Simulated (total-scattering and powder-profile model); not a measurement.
# How far must one measure? G(r) of BaSi and the range of Q

BaSi (space group C2/m, No. 12), a = 12.143 Å, b = 5.029 Å, c = 4.198 Å and β = 90.9° (computed by DFT). G(r) was computed from the structure for X-rays, with the data cut at Q = 12, 16 and 25 Å⁻¹.

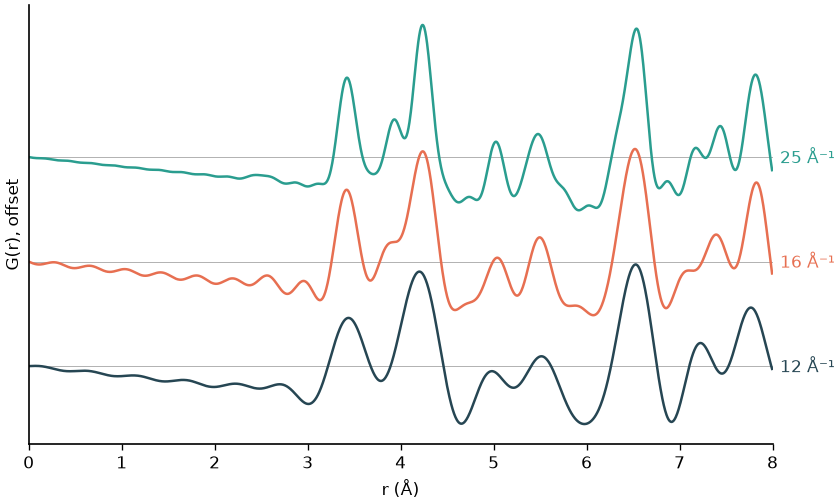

Two distances can be told apart only if they differ by about π/Q_max, which is 0.26 Å at 12 Å⁻¹ and 0.13 Å at 25 Å⁻¹. Thermal motion sets another limit: the pairs at the first distance alone give a peak about 0.24 Å wide, however far the data go. The cut also leaves ripples around every peak, with a period of about 2π/Q_max, 0.52 Å in the lowest curve. They are no distances, though they look like small peaks. Whether BaSi takes this structure at room conditions isn't tested here.
